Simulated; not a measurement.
# Mg: energy and stress against strain

The task, for Mg: strain the cell along the Voigt pattern (1, 0, 0, 0, 0, 0).

Method: DFT PBE, scalar-relativistic, plane waves, PAW.

**1. The starting structure**

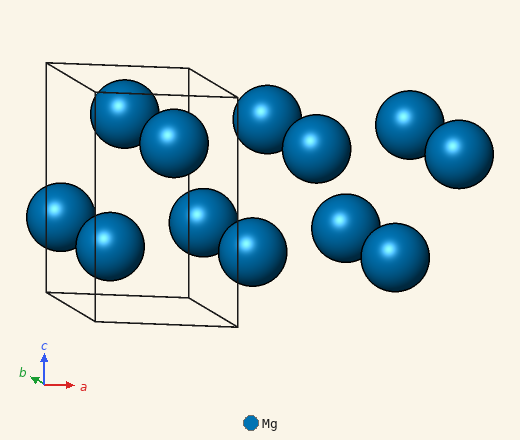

The starting structure, seen slightly off an axis (magnesium blue). 3×2×1 cells are drawn.

Structure file:

```xyz
2
Lattice="3.2093 0.0000 0.0000 -1.6046 2.7793 0.0000 0.0000 0.0000 5.2103" Properties=species:S:1:pos:R:3 pbc="T T T"
Mg    0.0000    1.8529    1.3026
Mg    1.6046    0.9264    3.9077
```

The cell is taken as given, not relaxed at this level.

**2. Zero of energy**

The reference gives a free energy of -3847.6089 eV, pressure -0.43 GPa, largest force 0.000 eV/Å and gap on the mesh none (metal). It was computed beforehand with the settings of the runs below.

**3. Setting up energy and stress against strain**

The cell is strained by ε times the Voigt pattern (1, 0, 0, 0, 0, 0) (xx, yy, zz, yz, xz, xy; engineering shear), with fractional coordinates fixed (clamped ions). The stress on the pattern is the sum of the stress components weighted by it, tension positive.

**4. Point ε = -0.1500**

Contents of input.yaml:

```yaml
crystal:
  lattice:
    - [2.7278808026, 0.0, 0.0]
    - [-1.3639404013, 2.7793106748, 0.0]
    - [0.0, 0.0, 5.21033]
  atoms:
    - { symbol: Mg, position: [0.3333333333, 0.6666666667, 0.25] }
    - { symbol: Mg, position: [0.6666666667, 0.3333333333, 0.75] }
basis:
  ecutwfc: 420
kpoints:
  mp_grid: { grid: [18, 18, 10] }
hamiltonian:
  xc: pbe
scf:
  occupations: { method: gaussian, width: 0.15 }
output:
  forces: true
  stress: true
  eigenvalues: true
```

Launch:

```sh
dft run input.yaml --threads 1 --pin off --max-ram 2560MiB --backend cpu --events-out ev --progress --plain --runs-dir out
```

What it wrote (excerpt; [...] marks lines left out):

```text
Warning: RAYON_NUM_THREADS=1 ignored (pool sized by the plan → 1); use --threads N
[...]
Pseudopotentials: kind: paw
Pseudopotential: Mg, paw, valence charge 10, recommended cutoff 420 eV (normal), Mg.paw
Functional definition: PBE
[...]
Crystal: 2 atoms, lattice volume = 39.503 Å³
Basis set: ecut = 420 eV, 765 PW (Γ), exchange–correlation on 40×48×72 points (8 copies of the dense FFT grid, shifted against one another)
Bands: 14, of which v1, the nominal top of the filled ones, is band 10 counted from 1 (9 counted from 0)
Symmetry: 8 space group operations
Space group: Cmcm (ITA 63), of the structure as read, at distance tolerance 3.4e-5 Å
k-points: 546 of 3240
[...]
SCF iter   1: F=—  HF=-3847.278585 eV  |F-HF|=—  |Δ(HF+E_count)|=         —  Δρ=6.68e-4  dr2=1.89e-4  ethr=1.77e-3  ⟨swp⟩=5.0  Hψ=37734  notcnv=0
[...]
SCF iter   6: F=-3847.278457 eV  HF=-3847.278457 eV  |F-HF|=3.07e-8  |Δ(HF+E_count)|=   3.65e-7  Δρ=1.09e-5  dr2=2.89e-8  ethr=5.00e-10  ⟨swp⟩=3.0  Hψ=32111  notcnv=0
[...]
SCF converged after 6 iterations
Free energy (F): -3847.278457 eV
[...]
E sigma→0 (E₀):  -3847.274230 eV
Entropy (-TS):   -0.008454 eV (-4.227 meV/atom)
Fermi energy:    6.915732 eV
[...]
--- Forces (eV/Å), atoms counted from 1 ---
  atom   1  Mg     0.00000000     0.15367164     0.00000000
  atom   2  Mg    -0.00000000    -0.15367164    -0.00000000
[...]
--- Stress (GPa, compression-positive) ---
       20.415076      -0.000000      -0.000000
       -0.000000       3.178321      -0.000000
       -0.000000      -0.000000       2.786772
  P = ⅓ Tr σ = 8.7934 GPa (87.934 kbar)
--- Band table (eV; the first three rows and the last of 546) ---
  k-point 0: bands = ["-68.8413", "-68.8371", "-35.6117", "-35.5677", "-35.5660", "-35.5625", "-35.5570", "-35.5520", "-0.6310", "4.6024", "4.9684", "17.3343", "17.3642", "19.1838"]
[...]
```

It took 8.6 s on 1 thread of Oxide Virtual Turin-like (Zen 5), shared host; peak memory 0.54 GiB.

**5. ε = 0.1125**

input.yaml: that of step 4 with these lines changed.

```diff
@@ -2,4 +2,4 @@
   lattice:
-    - [2.7278808026, 0.0, 0.0]
-    - [-1.3639404013, 2.7793106748, 0.0]
+    - [3.5703145799, 0.0, 0.0]
+    - [-1.7851572899, 2.7793106748, 0.0]
     - [0.0, 0.0, 5.21033]
```

Launch:

```sh
dft run input.yaml --threads 1 --pin off --max-ram 2560MiB --backend cpu --events-out ev --progress --plain --runs-dir out
```

What it wrote (excerpt; [...] marks lines left out):

```text
[...]
SCF converged after 6 iterations
Free energy (F): -3847.514239 eV
[...]
E sigma→0 (E₀):  -3847.509063 eV
Entropy (-TS):   -0.010352 eV (-5.176 meV/atom)
Fermi energy:    4.713125 eV
[...]
--- Forces (eV/Å), atoms counted from 1 ---
  atom   1  Mg    -0.00000000    -0.07433176    -0.00000000
  atom   2  Mg     0.00000000     0.07433176     0.00000000
[...]
--- Stress (GPa, compression-positive) ---
       -4.554748       0.000000       0.000000
        0.000000      -2.300580       0.000000
        0.000000       0.000000      -2.424999
  P = ⅓ Tr σ = -3.0934 GPa (-30.934 kbar)
--- Band table (eV; the first three rows and the last of 546) ---
  k-point 0: bands = ["-71.4541", "-71.4520", "-38.2179", "-38.2061", "-38.2022", "-38.2006", "-38.1961", "-38.1943", "-1.7143", "3.4956", "3.9530", "13.4584", "13.5168", "14.3116"]
[...]
```

Run time: 9.5 s. Hardware: 1 thread of Oxide Virtual Turin-like (Zen 5), shared host; peak memory 0.61 GiB.

**6. At ε = -0.0750**

input.yaml: that of step 5 with these lines changed.

```diff
@@ -2,4 +2,4 @@
   lattice:
-    - [3.5703145799, 0.0, 0.0]
-    - [-1.7851572899, 2.7793106748, 0.0]
+    - [2.9685761676, 0.0, 0.0]
+    - [-1.4842880838, 2.7793106748, 0.0]
     - [0.0, 0.0, 5.21033]
```

Launch:

```sh
dft run input.yaml --threads 1 --pin off --max-ram 2560MiB --backend cpu --events-out ev --progress --plain --runs-dir out
```

What it wrote (excerpt; [...] marks lines left out):

```text
[...]
SCF converged after 6 iterations
Free energy (F): -3847.554403 eV
[...]
E sigma→0 (E₀):  -3847.550475 eV
Entropy (-TS):   -0.007855 eV (-3.928 meV/atom)
Fermi energy:    6.207784 eV
[...]
--- Forces (eV/Å), atoms counted from 1 ---
  atom   1  Mg     0.00000000     0.06479728     0.00000000
  atom   2  Mg     0.00000000    -0.06479728     0.00000000
[...]
--- Stress (GPa, compression-positive) ---
        6.215474       0.000000       0.000000
        0.000000       1.450239       0.000000
        0.000000       0.000000       1.336633
  P = ⅓ Tr σ = 3.0008 GPa (30.008 kbar)
--- Band table (eV; the first three rows and the last of 546) ---
  k-point 0: bands = ["-69.6956", "-69.6922", "-36.4681", "-36.4326", "-36.4307", "-36.4277", "-36.4275", "-36.4226", "-1.0118", "4.2176", "4.6051", "16.9053", "17.0434", "18.3467"]
[...]
```

Wall time 9.1 s (1 thread of Oxide Virtual Turin-like (Zen 5), shared host); peak memory 0.56 GiB.

**7. At ε = 0.0375**

input.yaml: that of step 6 with these lines changed.

```diff
@@ -2,4 +2,4 @@
   lattice:
-    - [2.9685761676, 0.0, 0.0]
-    - [-1.4842880838, 2.7793106748, 0.0]
+    - [3.329619215, 0.0, 0.0]
+    - [-1.6648096075, 2.7793106748, 0.0]
     - [0.0, 0.0, 5.21033]
```

Launch:

```sh
dft run input.yaml --threads 1 --pin off --max-ram 2560MiB --backend cpu --events-out ev --progress --plain --runs-dir out
```

What it wrote (excerpt; [...] marks lines left out):

```text
Warning: RAYON_NUM_THREADS=1 ignored (pool sized by the plan → 1); use --threads N
[...]
[... 3 set-up lines as earlier in the session ...]
[...]
Crystal: 2 atoms, lattice volume = 48.217 Å³
Basis set: ecut = 420 eV, 961 PW (Γ), exchange–correlation on 48×48×72 points (8 copies of the dense FFT grid, shifted against one another)
Bands: 14, of which v1, the nominal top of the filled ones, is band 10 counted from 1 (9 counted from 0)
[... 1 set-up line as earlier in the session ...]
Space group: Cmcm (ITA 63), of the structure as read, at distance tolerance 3.6e-5 Å
k-points: 546 of 3240
[...]
SCF iter   1: F=—  HF=-3847.593582 eV  |F-HF|=—  |Δ(HF+E_count)|=         —  Δρ=8.63e-4  dr2=4.17e-4  ethr=1.77e-3  ⟨swp⟩=5.0  Hψ=37553  notcnv=0
[...]
SCF iter   6: F=-3847.593205 eV  HF=-3847.593205 eV  |F-HF|=9.46e-11  |Δ(HF+E_count)|=  1.96e-10  Δρ=7.01e-7  dr2=9.54e-11  ethr=5.11e-11  ⟨swp⟩=1.6  Hψ=23438  notcnv=0
[...]
SCF converged after 6 iterations
Free energy (F): -3847.593205 eV
[...]
E sigma→0 (E₀):  -3847.588221 eV
Entropy (-TS):   -0.009969 eV (-4.985 meV/atom)
Fermi energy:    5.262154 eV
[...]
--- Forces (eV/Å), atoms counted from 1 ---
  atom   1  Mg     0.00000000    -0.02626901     0.00000000
  atom   2  Mg     0.00000000     0.02626901     0.00000000
[...]
--- Stress (GPa, compression-positive) ---
       -2.385121       0.000000       0.000000
        0.000000      -1.065142       0.000000
        0.000000       0.000000      -1.236360
  P = ⅓ Tr σ = -1.5622 GPa (-15.622 kbar)
--- Band table (eV; the first three rows and the last of 546) ---
  k-point 0: bands = ["-70.8160", "-70.8135", "-37.5837", "-37.5622", "-37.5597", "-37.5578", "-37.5556", "-37.5551", "-1.4663", "3.7516", "4.1814", "15.3401", "15.3788", "15.8801"]
[...]
```

It took 11 s on 1 thread of Oxide Virtual Turin-like (Zen 5), shared host; peak memory 0.59 GiB.

**8. ε = 0.1500**

input.yaml: that of step 7 with these lines changed.

```diff
@@ -2,4 +2,4 @@
   lattice:
-    - [3.329619215, 0.0, 0.0]
-    - [-1.6648096075, 2.7793106748, 0.0]
+    - [3.6906622624, 0.0, 0.0]
+    - [-1.8453311312, 2.7793106748, 0.0]
     - [0.0, 0.0, 5.21033]
```

Launch:

```sh
dft run input.yaml --threads 1 --pin off --max-ram 2560MiB --backend cpu --events-out ev --progress --plain --runs-dir out
```

What it wrote (excerpt; [...] marks lines left out):

```text
[...]
SCF converged after 6 iterations
Free energy (F): -3847.460897 eV
[...]
E sigma→0 (E₀):  -3847.455915 eV
Entropy (-TS):   -0.009963 eV (-4.982 meV/atom)
Fermi energy:    4.458961 eV
[...]
--- Forces (eV/Å), atoms counted from 1 ---
  atom   1  Mg     0.00000000    -0.09592147     0.00000000
  atom   2  Mg     0.00000000     0.09592147     0.00000000
[...]
--- Stress (GPa, compression-positive) ---
       -5.235192       0.000000       0.000000
        0.000000      -2.769050       0.000000
        0.000000       0.000000      -2.774411
  P = ⅓ Tr σ = -3.5929 GPa (-35.929 kbar)
--- Band table (eV; the first three rows and the last of 546) ---
  k-point 0: bands = ["-71.7438", "-71.7419", "-38.5058", "-38.4979", "-38.4943", "-38.4915", "-38.4871", "-38.4841", "-1.8255", "3.3809", "3.8504", "12.6408", "12.7381", "13.5468"]
[...]
```

Wall time 11 s (1 thread of Oxide Virtual Turin-like (Zen 5), shared host); peak memory 0.61 GiB.

**9. Point ε = -0.1125**

input.yaml: that of step 8 with these lines changed.

```diff
@@ -2,4 +2,4 @@
   lattice:
-    - [3.6906622624, 0.0, 0.0]
-    - [-1.8453311312, 2.7793106748, 0.0]
+    - [2.8482284851, 0.0, 0.0]
+    - [-1.4241142425, 2.7793106748, 0.0]
     - [0.0, 0.0, 5.21033]
```

Launch:

```sh
dft run input.yaml --threads 1 --pin off --max-ram 2560MiB --backend cpu --events-out ev --progress --plain --runs-dir out
```

What it wrote (excerpt; [...] marks lines left out):

```text
[...]
SCF converged after 6 iterations
Free energy (F): -3847.455307 eV
[...]
E sigma→0 (E₀):  -3847.451575 eV
Entropy (-TS):   -0.007464 eV (-3.732 meV/atom)
Fermi energy:    6.540105 eV
[...]
--- Forces (eV/Å), atoms counted from 1 ---
  atom   1  Mg     0.00000000     0.10563782    -0.00000000
  atom   2  Mg    -0.00000000    -0.10563782     0.00000000
[...]
--- Stress (GPa, compression-positive) ---
       12.393224      -0.000000      -0.000000
       -0.000000       2.106668       0.000000
       -0.000000       0.000000       2.074634
  P = ⅓ Tr σ = 5.5248 GPa (55.248 kbar)
--- Band table (eV; the first three rows and the last of 546) ---
  k-point 0: bands = ["-69.2773", "-69.2735", "-36.0499", "-36.0100", "-36.0085", "-36.0050", "-36.0021", "-35.9970", "-0.8310", "4.4011", "4.7767", "17.1180", "17.2051", "18.8002"]
[...]
```

Wall time 7.4 s (1 thread of Oxide Virtual Turin-like (Zen 5), shared host); peak memory 0.55 GiB.

**10. ε = 0.0750**

input.yaml: that of step 9 with these lines changed.

```diff
@@ -2,4 +2,4 @@
   lattice:
-    - [2.8482284851, 0.0, 0.0]
-    - [-1.4241142425, 2.7793106748, 0.0]
+    - [3.4499668974, 0.0, 0.0]
+    - [-1.7249834487, 2.7793106748, 0.0]
     - [0.0, 0.0, 5.21033]
```

Launch:

```sh
dft run input.yaml --threads 1 --pin off --max-ram 2560MiB --backend cpu --events-out ev --progress --plain --runs-dir out
```

What it wrote (excerpt; [...] marks lines left out):

```text
Warning: RAYON_NUM_THREADS=1 ignored (pool sized by the plan → 1); use --threads N
[...]
[... 3 set-up lines as earlier in the session ...]
[...]
Crystal: 2 atoms, lattice volume = 49.959 Å³
Basis set: ecut = 420 eV, 985 PW (Γ), exchange–correlation on 48×48×72 points (8 copies of the dense FFT grid, shifted against one another)
Bands: 14, of which v1, the nominal top of the filled ones, is band 10 counted from 1 (9 counted from 0)
[... 1 set-up line as earlier in the session ...]
Space group: Cmcm (ITA 63), of the structure as read, at distance tolerance 3.7e-5 Å
k-points: 546 of 3240
[...]
SCF iter   1: F=—  HF=-3847.559817 eV  |F-HF|=—  |Δ(HF+E_count)|=         —  Δρ=8.44e-4  dr2=4.07e-4  ethr=1.77e-3  ⟨swp⟩=5.0  Hψ=37614  notcnv=0
[...]
SCF iter   6: F=-3847.559433 eV  HF=-3847.559433 eV  |F-HF|=1.40e-9  |Δ(HF+E_count)|=   7.64e-8  Δρ=1.94e-6  dr2=6.98e-10  ethr=3.48e-10  ⟨swp⟩=4.1  Hψ=22660  notcnv=0
[...]
SCF converged after 6 iterations
Free energy (F): -3847.559433 eV
[...]
E sigma→0 (E₀):  -3847.554560 eV
Entropy (-TS):   -0.009746 eV (-4.873 meV/atom)
Fermi energy:    4.988069 eV
[...]
--- Forces (eV/Å), atoms counted from 1 ---
  atom   1  Mg     0.00000000    -0.05113244     0.00000000
  atom   2  Mg     0.00000000     0.05113244     0.00000000
[...]
--- Stress (GPa, compression-positive) ---
       -3.707893       0.000000       0.000000
        0.000000      -1.657971       0.000000
        0.000000       0.000000      -1.932866
  P = ⅓ Tr σ = -2.4329 GPa (-24.329 kbar)
--- Band table (eV; the first three rows and the last of 546) ---
  k-point 0: bands = ["-71.1453", "-71.1430", "-37.9110", "-37.8947", "-37.8906", "-37.8904", "-37.8859", "-37.8853", "-1.5948", "3.6189", "4.0630", "14.3670", "14.3802", "15.1041"]
[...]
```

Wall time 7.8 s (1 thread of Oxide Virtual Turin-like (Zen 5), shared host); peak memory 0.58 GiB.

**11. At ε = -0.0375**

input.yaml: that of step 10 with these lines changed.

```diff
@@ -2,4 +2,4 @@
   lattice:
-    - [3.4499668974, 0.0, 0.0]
-    - [-1.7249834487, 2.7793106748, 0.0]
+    - [3.08892385, 0.0, 0.0]
+    - [-1.544461925, 2.7793106748, 0.0]
     - [0.0, 0.0, 5.21033]
```

Launch:

```sh
dft run input.yaml --threads 1 --pin off --max-ram 2560MiB --backend cpu --events-out ev --progress --plain --runs-dir out
```

What it wrote (excerpt; [...] marks lines left out):

```text
[...]
SCF converged after 6 iterations
Free energy (F): -3847.599232 eV
[...]
E sigma→0 (E₀):  -3847.594567 eV
Entropy (-TS):   -0.009331 eV (-4.665 meV/atom)
Fermi energy:    5.861142 eV
[...]
--- Forces (eV/Å), atoms counted from 1 ---
  atom   1  Mg     0.00000000     0.02968257     0.00000000
  atom   2  Mg     0.00000000    -0.02968257     0.00000000
[...]
--- Stress (GPa, compression-positive) ---
        2.312202       0.000000       0.000000
        0.000000       0.520733       0.000000
        0.000000       0.000000       0.340582
  P = ⅓ Tr σ = 1.0578 GPa (10.578 kbar)
--- Band table (eV; the first three rows and the last of 546) ---
  k-point 0: bands = ["-70.0920", "-70.0890", "-36.8635", "-36.8321", "-36.8296", "-36.8295", "-36.8273", "-36.8246", "-1.1765", "4.0494", "4.4505", "16.6793", "16.8490", "17.6077"]
[...]
```

Wall time 8.6 s (1 thread of Oxide Virtual Turin-like (Zen 5), shared host); peak memory 0.57 GiB.

**12. At ε = 0.1312**

input.yaml: that of step 11 with these lines changed.

```diff
@@ -2,4 +2,4 @@
   lattice:
-    - [3.08892385, 0.0, 0.0]
-    - [-1.544461925, 2.7793106748, 0.0]
+    - [3.6303279576, 0.0, 0.0]
+    - [-1.8151639788, 2.7793106748, 0.0]
     - [0.0, 0.0, 5.21033]
```

Launch:

```sh
dft run input.yaml --threads 1 --pin off --max-ram 2560MiB --backend cpu --events-out ev --progress --plain --runs-dir out
```

What it wrote (excerpt; [...] marks lines left out):

```text
Warning: RAYON_NUM_THREADS=1 ignored (pool sized by the plan → 1); use --threads N
[...]
[... 3 set-up lines as earlier in the session ...]
[...]
Crystal: 2 atoms, lattice volume = 52.571 Å³
Basis set: ecut = 420 eV, 1043 PW (Γ), exchange–correlation on 50×48×72 points (8 copies of the dense FFT grid, shifted against one another)
Bands: 14, of which v1, the nominal top of the filled ones, is band 10 counted from 1 (9 counted from 0)
[... 2 set-up lines as earlier in the session ...]
k-points: 546 of 3240
[...]
SCF iter   1: F=—  HF=-3847.488952 eV  |F-HF|=—  |Δ(HF+E_count)|=         —  Δρ=8.01e-4  dr2=3.86e-4  ethr=1.77e-3  ⟨swp⟩=5.0  Hψ=37632  notcnv=0
[...]
the search or the solves at the SCF's close seem to have found levels that the self-consistency loop had missed (the run counts 1). By its estimate they hold under 1e-12 electrons; where the run keeps them, the occupations were computed again with them
[...]
SCF converged after 6 iterations
Free energy (F): -3847.488566 eV
[...]
E sigma→0 (E₀):  -3847.483473 eV
Entropy (-TS):   -0.010187 eV (-5.093 meV/atom)
Fermi energy:    4.583366 eV
[...]
--- Forces (eV/Å), atoms counted from 1 ---
  atom   1  Mg     0.00000000    -0.08535198     0.00000000
  atom   2  Mg     0.00000000     0.08535198     0.00000000
[...]
--- Stress (GPa, compression-positive) ---
       -4.907308       0.000000       0.000000
        0.000000      -2.563993       0.000000
        0.000000       0.000000      -2.607702
  P = ⅓ Tr σ = -3.3597 GPa (-33.597 kbar)
--- Band table (eV; the first three rows and the last of 546) ---
  k-point 0: bands = ["-71.6008", "-71.5988", "-38.3636", "-38.3539", "-38.3502", "-38.3479", "-38.3434", "-38.3411", "-1.7707", "3.4374", "3.9010", "13.0400", "13.1186", "13.9255"]
[...]
```

Wall time 12 s (1 thread of Oxide Virtual Turin-like (Zen 5), shared host); peak memory 0.61 GiB.

**13. Results of the scan**

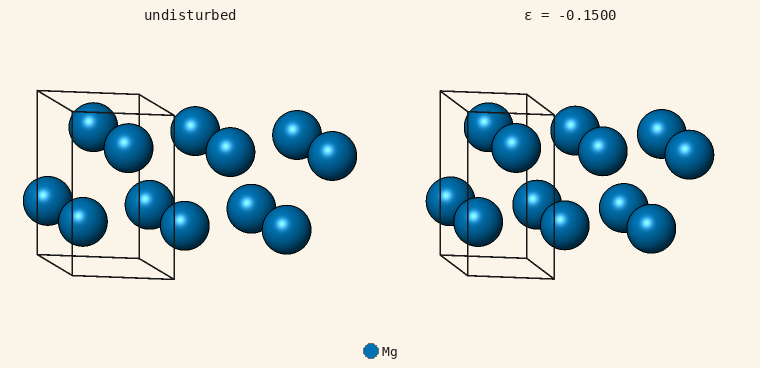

The undisturbed cell and the costliest point of the scan, at one scale, with neighbouring cells.

All points in order; energies are free energies above the reference cell:

```
      ε  ΔE (meV/atom)  stress on the pattern (GPa)  pressure (GPa)
-0.1500          165.2                       -20.42             8.8
-0.1125           76.8                       -12.39             5.5
-0.0750           27.3                        -6.22             3.0
-0.0375            4.8                        -2.31             1.1
 0.0000            0.0                         0.39            -0.4
 0.0375            7.9                         2.39            -1.6
 0.0750           24.7                         3.71            -2.4
 0.1125           47.3                         4.55            -3.1
 0.1312           60.2                         4.91            -3.4
 0.1500           74.0                         5.24            -3.6
```

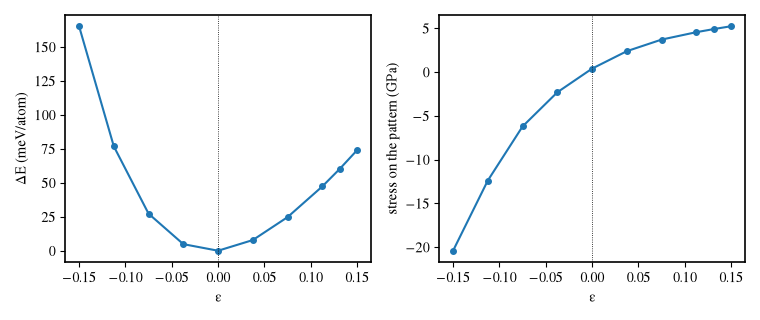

ΔE and stress on the pattern along the scan.

**14. What came out**

```
                                  quantity   value
slope of the stress at ε = 0, over ±0.0375  63 GPa
```

**Reading.** The slope of the stress at zero strain, 63 GPa, estimates C11 with clamped ions in this Cartesian frame; letting the atoms relax could not make it stiffer. The step is wide, so higher orders mix in. The undisturbed cell stays the lowest of the sampled points. Compression costs more than tension: 165.2 against 74.0 meV/atom at the ends.
